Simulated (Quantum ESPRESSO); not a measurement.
# Magnetic state of CrSe2 from several starts, part 2 of 3

Does CrSe2 prefer parallel or opposed moments?

Quantum ESPRESSO 7.5; PBEsol with U = 3.5 eV on Cr d (ortho-atomic projectors); plane waves with GBRV 1.5 PBEsol potentials, no spin-orbit coupling.

So far, absolute magnetization (μB): step 2 (run 1, typed as ferro +) 3.98.

## Step 3: Run 2 (antiferro q=(0,1/2,1/2) +−)

The cell is doubled to 6 atoms to hold this order. The wavevector q is in fractions of the reciprocal vectors of the crystal's primitive cell, as the cells of these inputs are built from it; moments change sign between cells as cos(2π q·R).

File pw.in:

```
&CONTROL
  calculation = 'scf'
  prefix = 'pwscf'
  outdir = './tmp'
  pseudo_dir = './pseudo'
  disk_io = 'nowf'
/
&SYSTEM
  ibrav = 0
  celldm(1) = 8
  nat = 6
  ntyp = 3
  ecutwfc = 40
  ecutrho = 280
  nbnd = 36
  occupations = 'smearing'
  smearing = 'fd'
  degauss = 0.00367493
  nspin = 2
  starting_magnetization(1) = 0.2143
  starting_magnetization(2) = -0.2143
  starting_magnetization(3) = 0
/
&ELECTRONS
  conv_thr = 1.2d-08
  electron_maxstep = 150
  mixing_beta = 0.3
/
ATOMIC_SPECIES
Cr1    51.9961 cr_pbesol_v1.5.uspp.F.UPF
Cr2    51.9961 cr_pbesol_v1.5.uspp.F.UPF
Se     78.9710 se_pbesol_v1.uspp.F.UPF
CELL_PARAMETERS alat
   0.8333847648077    0.0000000000000    0.0000000000000
  -0.8333847648077    1.4434647548815    0.0000000000000
  -0.4166923824039    0.7217323774408    1.3636799600999
ATOMIC_POSITIONS crystal
Cr1     0.0000000000    0.0000000000    0.0000000000
Cr2     0.0000000000    0.5000000000    0.0000000000
Se      0.6666666700    0.7902411600    0.7528510100
Se      0.6666666700    0.2902411600    0.7528510100
Se      0.3333333300    0.2097588400    0.2471489900
Se      0.3333333300    0.7097588400    0.2471489900
K_POINTS automatic
6 3 6 0 0 0
HUBBARD {ortho-atomic}
U Cr1-3d 3.5000
U Cr2-3d 3.5000
```

Run with:

```console
$ OMP_NUM_THREADS=1 mpirun -n 4 pw.x -nk 4 -in pw.in > pw.out
```

Log:

```text
[banner, memory and clock lines left out]
Program PWSCF v.7.5 starts

     Message from routine setup:
     using ibrav=0 with symmetry is DISCOURAGED, use correct ibrav instead

     bravais-lattice index     =            0
     lattice parameter (alat)  =       8.0000  a.u.
     unit-cell volume          =     839.9127 (a.u.)^3
     number of atoms/cell      =            6
     number of atomic types    =            3
     number of electrons       =        52.00
     number of Kohn-Sham states=           36
     kinetic-energy cutoff     =      40.0000  Ry
     charge density cutoff     =     280.0000  Ry
     scf convergence threshold =      1.2E-08
     mixing beta               =       0.3000
     number of iterations used =            8  plain     mixing
     Exchange-correlation= SLA  PW   PSX  PSC
                           (   1   4  10   8   0   0   0)
     Hubbard projectors: ortho-atomic
     Hubbard parameters of DFT+U (Dudarev formulation) in eV:
     U(Cr1-3d) =  3.5000
     U(Cr2-3d) =  3.5000

     Internal variables: lda_plus_u =T, lda_plus_u_kind = 0

     Internal variables: orbital_resolved =F, hub_pot_fix =F, apply_U = F

     celldm(1)=   8.000000  celldm(2)=   0.000000  celldm(3)=   0.000000
     celldm(4)=   0.000000  celldm(5)=   0.000000  celldm(6)=   0.000000

     crystal axes: (cart. coord. in units of alat)
               a(1) = (   0.833385   0.000000   0.000000 )
               a(2) = (  -0.833385   1.443465   0.000000 )
               a(3) = (  -0.416692   0.721732   1.363680 )

     reciprocal axes: (cart. coord. in units 2 pi/alat)
               b(1) = (  1.199926  0.692778  0.000000 )
               b(2) = (  0.000000  0.692778 -0.366655 )
               b(3) = (  0.000000 -0.000000  0.733310 )

     PseudoPot. # 1 for Cr read from file:
     cr_pbesol_v1.5.uspp.F.UPF
     Pseudo is Ultrasoft + core correction, Zval = 14.0

     PseudoPot. # 2 for Cr read from file:
     cr_pbesol_v1.5.uspp.F.UPF
     Pseudo is Ultrasoft + core correction, Zval = 14.0

     PseudoPot. # 3 for Se read from file:
     se_pbesol_v1.uspp.F.UPF
     Pseudo is Ultrasoft + core correction, Zval =  6.0

     atomic species   valence    mass     pseudopotential
     Cr1              14.00    51.99610     Cr( 1.00)
     Cr2              14.00    51.99610     Cr( 1.00)
     Se                6.00    78.97100     Se( 1.00)

     Starting magnetic structure
     atomic species   magnetization
     Cr1             0.214
     Cr2            -0.214
     Se              0.000

      4 Sym. Ops., with inversion, found

   Cartesian axes

     site n.     atom                  positions (alat units)
         1        Cr1    tau(   1) = (   0.0000000   0.0000000   0.0000000  )
         2        Cr2    tau(   2) = (  -0.4166924   0.7217324   0.0000000  )
         3        Se     tau(   3) = (  -0.4166924   1.6840422   1.0266478  )
         4        Se     tau(   4) = (   0.0000000   0.9623098   1.0266478  )
         5        Se     tau(   5) = (  -0.0000000   0.4811549   0.3370321  )
         6        Se     tau(   6) = (  -0.4166924   1.2028873   0.3370321  )

     number of k points=    34  Fermi-Dirac smearing, width (Ry)=  0.0037
                       cart. coord. in units 2pi/alat
        k(    1) = (   0.0000000   0.0000000   0.0000000), wk =   0.0092593
        k(    2) = (   0.0000000   0.0000000   0.1222183), wk =   0.0185185
        k(    3) = (   0.0000000   0.0000000   0.2444366), wk =   0.0185185
        k(    4) = (   0.0000000   0.0000000  -0.3666549), wk =   0.0092593
        k(    5) = (   0.0000000   0.2309259  -0.1222183), wk =   0.0185185
        [... 29 further k-points ...]

     Dense  grid:    66513 G-vectors     FFT dimensions: (  36,  72,  72)

     Smooth grid:    28705 G-vectors     FFT dimensions: (  27,  54,  54)

     Check: negative core charge=   -0.000002
     Generating pointlists ...
     new r_m :   0.2423 (alat units)  1.9386 (a.u.) for type    1
     new r_m :   0.2423 (alat units)  1.9386 (a.u.) for type    2
     new r_m :   0.2423 (alat units)  1.9386 (a.u.) for type    3

     Initial potential from superposition of free atoms

     starting charge      49.9997, renormalised to      52.0000

     negative rho (up, down):  1.352E-03 1.352E-03

     STARTING HUBBARD OCCUPATIONS:

     =================== HUBBARD OCCUPATIONS ===================
     ------------------------ ATOM    1 ------------------------
     Tr[ns(  1)] (up, down, total) =   3.40000  0.00000  3.40000
     Atomic magnetic moment for atom   1 =   3.40000
     [... lines left out ...]
     ------------------------ ATOM    2 ------------------------
     Tr[ns(  2)] (up, down, total) =   0.00000  3.40000  3.40000
     Atomic magnetic moment for atom   2 =  -3.40000
     [... lines left out ...]
     Number of occupied Hubbard levels =    6.8000

     Atomic wfc used for Hubbard projectors are orthogonalized

     Starting wfcs are   36 randomized atomic wfcs

     Self-consistent Calculation

     iteration #  1     ecut=    40.00 Ry     beta= 0.30
     Davidson diagonalization with overlap
     ethr =  1.00E-02,  avg # of iterations =  4.4

     =================== HUBBARD OCCUPATIONS ===================
     ------------------------ ATOM    1 ------------------------
     Tr[ns(  1)] (up, down, total) =   3.19693  0.48276  3.67969
     Atomic magnetic moment for atom   1 =   2.71416
     [... lines left out ...]
     ------------------------ ATOM    2 ------------------------
     Tr[ns(  2)] (up, down, total) =   0.48274  3.19746  3.68021
     Atomic magnetic moment for atom   2 =  -2.71472
     [... lines left out ...]
     Number of occupied Hubbard levels =    7.3599

     negative rho (up, down):  1.498E-03 1.497E-03

     total energy              =    -523.40365366 Ry
     estimated scf accuracy    <       1.40304150 Ry

     total magnetization       =    -0.00 Bohr mag/cell
     absolute magnetization    =     5.81 Bohr mag/cell

     iteration #  2     ecut=    40.00 Ry     beta= 0.30
     Davidson diagonalization with overlap
     ethr =  2.70E-03,  avg # of iterations =  2.1

     negative rho (up, down):  1.372E-03 1.372E-03

     total energy              =    -523.61177684 Ry
     estimated scf accuracy    <       1.98504538 Ry

     total magnetization       =    -0.00 Bohr mag/cell
     absolute magnetization    =     7.14 Bohr mag/cell

     [... further iterations left out ...]

     iteration # 13     ecut=    40.00 Ry     beta= 0.30
     Davidson diagonalization with overlap
     ethr =  1.55E-10,  avg # of iterations =  2.8

     negative rho (up, down):  3.012E-03 3.012E-03

     total energy              =    -523.83791983 Ry
     estimated scf accuracy    <       0.00000001 Ry

     total magnetization       =    -0.00 Bohr mag/cell
     absolute magnetization    =     7.14 Bohr mag/cell

     iteration # 14     ecut=    40.00 Ry     beta= 0.30
     Davidson diagonalization with overlap
     ethr =  2.75E-11,  avg # of iterations =  4.2

     negative rho (up, down):  3.012E-03 3.012E-03

     Magnetic moment per site  (integrated on atomic sphere of radius R)
     atom   1 (R=0.242)  charge= 12.1052  magn=  2.9303
     atom   2 (R=0.242)  charge= 12.1052  magn= -2.9303
     atom   3 (R=0.242)  charge=  3.6726  magn=  0.0366
     atom   4 (R=0.242)  charge=  3.6726  magn= -0.0366
     atom   5 (R=0.242)  charge=  3.6726  magn=  0.0366
     atom   6 (R=0.242)  charge=  3.6726  magn= -0.0366

     End of self-consistent calculation

     =================== HUBBARD OCCUPATIONS ===================
     ------------------------ ATOM    1 ------------------------
     Tr[ns(  1)] (up, down, total) =   3.89927  0.61068  4.50995
     Atomic magnetic moment for atom   1 =   3.28860
     [... lines left out ...]
     ------------------------ ATOM    2 ------------------------
     Tr[ns(  2)] (up, down, total) =   0.61067  3.89928  4.50995
     Atomic magnetic moment for atom   2 =  -3.28860
     [... lines left out ...]
     Number of occupied Hubbard levels =    9.0199

     [... lines left out ...]
     the Fermi energy is     7.3993 ev

!    total energy              =    -523.83791991 Ry
     estimated scf accuracy    <          4.6E-09 Ry
     smearing contrib. (-TS)   =      -0.00128382 Ry
     internal energy E=F+TS    =    -523.83663610 Ry

     The total energy is F=E-TS. E is the sum of the following terms:
     one-electron contribution =    -283.32224600 Ry
     hartree contribution      =     160.55889633 Ry
     xc contribution           =    -162.34442744 Ry
     ewald contribution        =    -239.01646782 Ry
     Hubbard energy            =       0.28760882 Ry

     total magnetization       =    -0.00 Bohr mag/cell
     absolute magnetization    =     7.14 Bohr mag/cell

     convergence has been achieved in  14 iterations
```

It took 94 s on 4 MPI ranks of Arm Neoverse V1, shared host; peak memory 0.76 GiB.

Spin moment in the atom's sphere by atom:

| atom | spin moment in the atom's sphere (μB) |
| --- | --- |
| Cr1 | 2.93 |
| Cr2 | -2.93 |
| Se3 | 0.04 |
| Se4 | -0.04 |
| Se5 | 0.04 |
| Se6 | -0.04 |

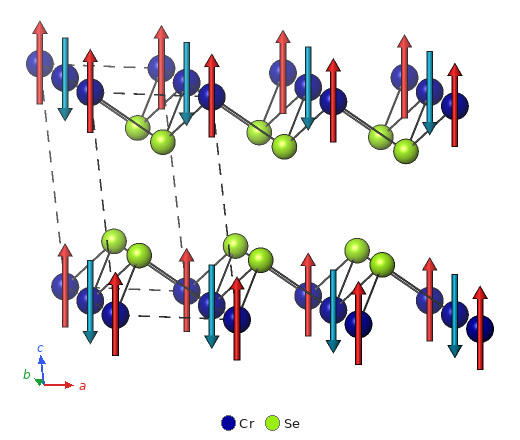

Spin moment in the atom's sphere as arrows, the longest 2.93 μB. Up and down stand for the sign. Arrows give size and sign along the axis of quantisation, drawn up and down the page. The two directions have two colours. Bonds to atoms that aren't drawn are left out. 3×1×1 cells are drawn. Some periodic images of atoms are drawn too.

Numbers from this step:

| Quantity | Value |
| --- | --- |
| smearing term TS | 0.01747 eV |
| magnetization | 0 μB |
| absolute magnetization | 7.138 μB |
| final state | antiferromagnetic |

## Step 4: Start 3: antiferro q=(0,0,1/2) +−

This order needs a doubled cell of 6 atoms.

File pw.in:

```
&CONTROL
  calculation = 'scf'
  prefix = 'pwscf'
  outdir = './tmp'
  pseudo_dir = './pseudo'
  disk_io = 'nowf'
/
&SYSTEM
  ibrav = 0
  celldm(1) = 8
  nat = 6
  ntyp = 3
  ecutwfc = 40
  ecutrho = 280
  nbnd = 36
  occupations = 'smearing'
  smearing = 'fd'
  degauss = 0.00367493
  nspin = 2
  starting_magnetization(1) = 0.2143
  starting_magnetization(2) = -0.2143
  starting_magnetization(3) = 0
/
&ELECTRONS
  conv_thr = 1.2d-08
  electron_maxstep = 150
  mixing_beta = 0.3
/
ATOMIC_SPECIES
Cr1    51.9961 cr_pbesol_v1.5.uspp.F.UPF
Cr2    51.9961 cr_pbesol_v1.5.uspp.F.UPF
Se     78.9710 se_pbesol_v1.uspp.F.UPF
CELL_PARAMETERS alat
   0.8333847648077    0.0000000000000    0.0000000000000
  -0.4166923824039    0.7217323774408    0.0000000000000
   0.0000000000000    0.0000000000000    2.7273599201999
ATOMIC_POSITIONS crystal
Cr1     0.0000000000    0.0000000000    0.0000000000
Cr2     0.0000000000    0.0000000000    0.5000000000
Se      0.6666666700    0.3333333300    0.3764255050
Se      0.6666666700    0.3333333300    0.8764255050
Se      0.3333333300    0.6666666700    0.1235744950
Se      0.3333333300    0.6666666700    0.6235744950
K_POINTS automatic
6 6 3 0 0 0
HUBBARD {ortho-atomic}
U Cr1-3d 3.5000
U Cr2-3d 3.5000
```

Log:

```text
     [... lines left out ...]
Program PWSCF v.7.5 starts
     [... lines left out ...]
     number of atoms/cell      =            6
     [... lines left out ...]
     number of electrons       =        52.00
     number of Kohn-Sham states=           36
     kinetic-energy cutoff     =      40.0000  Ry
     charge density cutoff     =     280.0000  Ry
     scf convergence threshold =      1.2E-08
     [... lines left out ...]
     12 Sym. Ops., with inversion, found
     [... lines left out ...]
     number of k points=    17  Fermi-Dirac smearing, width (Ry)=  0.0037
     [... lines left out ...]
     iteration # 15     ecut=    40.00 Ry     beta= 0.30
     [... lines left out ...]
     Magnetic moment per site  (integrated on atomic sphere of radius R)
     atom   1 (R=0.242)  charge= 12.1134  magn=  3.0358
     atom   2 (R=0.242)  charge= 12.1134  magn= -3.0359
     atom   3 (R=0.242)  charge=  3.6729  magn=  0.2080
     atom   4 (R=0.242)  charge=  3.6729  magn= -0.2080
     atom   5 (R=0.242)  charge=  3.6729  magn= -0.2080
     atom   6 (R=0.242)  charge=  3.6729  magn=  0.2080
     [... lines left out ...]
     Tr[ns(  1)] (up, down, total) =   3.95538  0.55632  4.51171
     [... lines left out ...]
     Tr[ns(  2)] (up, down, total) =   0.55633  3.95541  4.51174
     [... lines left out ...]
     the Fermi energy is     7.4330 ev
!    total energy              =    -523.84784461 Ry
     estimated scf accuracy    <          7.9E-09 Ry
     smearing contrib. (-TS)   =      -0.00154276 Ry
     [... lines left out ...]
     total magnetization       =    -0.00 Bohr mag/cell
     absolute magnetization    =     7.97 Bohr mag/cell
     convergence has been achieved in  15 iterations
```

The job ended after 48 s (4 MPI ranks; peak memory 0.66 GiB; 3.2 min of CPU time).

Spin moment in the atom's sphere by atom:

| atom | spin moment in the atom's sphere (μB) |
| --- | --- |
| Cr1 | 3.04 |
| Cr2 | -3.04 |
| Se3 | 0.21 |
| Se4 | -0.21 |
| Se5 | -0.21 |
| Se6 | 0.21 |

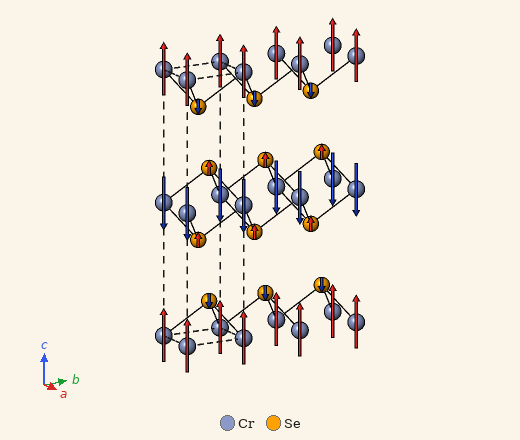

Spin moment in the atom's sphere as arrows, the longest 3.04 μB. Up and down stand for the sign. Arrows give size and sign along the axis of quantisation, drawn up and down the page. Each arrow also spans its atom, so small moments look longer than they are. The two directions have two colours. Bonds to atoms that aren't drawn are left out. 1×3×1 cells are drawn. Some periodic images of atoms are drawn too.

Numbers from this step:

```
smearing term TS       : 0.02099 eV
magnetization          : 0 μB
absolute magnetization : 7.971 μB
final state            : antiferromagnetic
```

## Step 5: The states side by side

An order is kept where moments of 0.15 μB or more survive with the typed signs; meshes match where a doubled cell samples the same k points as the first cell.

Orders:

| start | final state | typed order kept | energy over the lowest (meV a seeded atom) | largest site moment (μB) | net moment (μB a cell of the first run) | mesh matched | CPU time (s) |
| --- | --- | --- | --- | --- | --- | --- | --- |
| ferro + | ferromagnetic | yes | 0 | 3 | 2.665 | yes | 75.32 |
| antiferro q=(0,1/2,1/2) +- | antiferromagnetic | yes | 69.05 | 2.93 | 0 | yes | 374.3 |
| antiferro q=(0,0,1/2) +- | antiferromagnetic | yes | 1.537 | 3.036 | 0 | yes | 193.3 |

## Step 6: Energy mapping

E = −Σ J e·e over ordered pairs of unit vectors, so each pair counts twice. As many shells are taken as there are differences of energy, so the couplings are solved for and no residual tests the model; further shells are folded in, and shells whose pairs keep their relative signs in all orders cancel and are not probed. Couplings from the energies:

| pair | distance (Å) | neighbours an atom | J (meV) |
| --- | --- | --- | --- |
| Cr-Cr | 3.528 | 6 | 8.44 |
| Cr-Cr | 5.773 | 2 | 0.3843 |

[end of part 2 of 3]

[Logs and program files are shortened in this print: banners, set-up blocks, solver, clock and traceback lines can be left out without a mark of their own.]

[Logs are printed without paths, hosts, clocks, repeated set-up lines and the standing remarks that a program may print on its own settings, such as how far it seeks lower states.]

[Hosts, paths, dates, database ids (printed as entryN), source tags and the programs' standing remarks are cut or masked in the printed files.]

[Where a cell is said to come from a database of computed structures, the database is the Materials Project.]
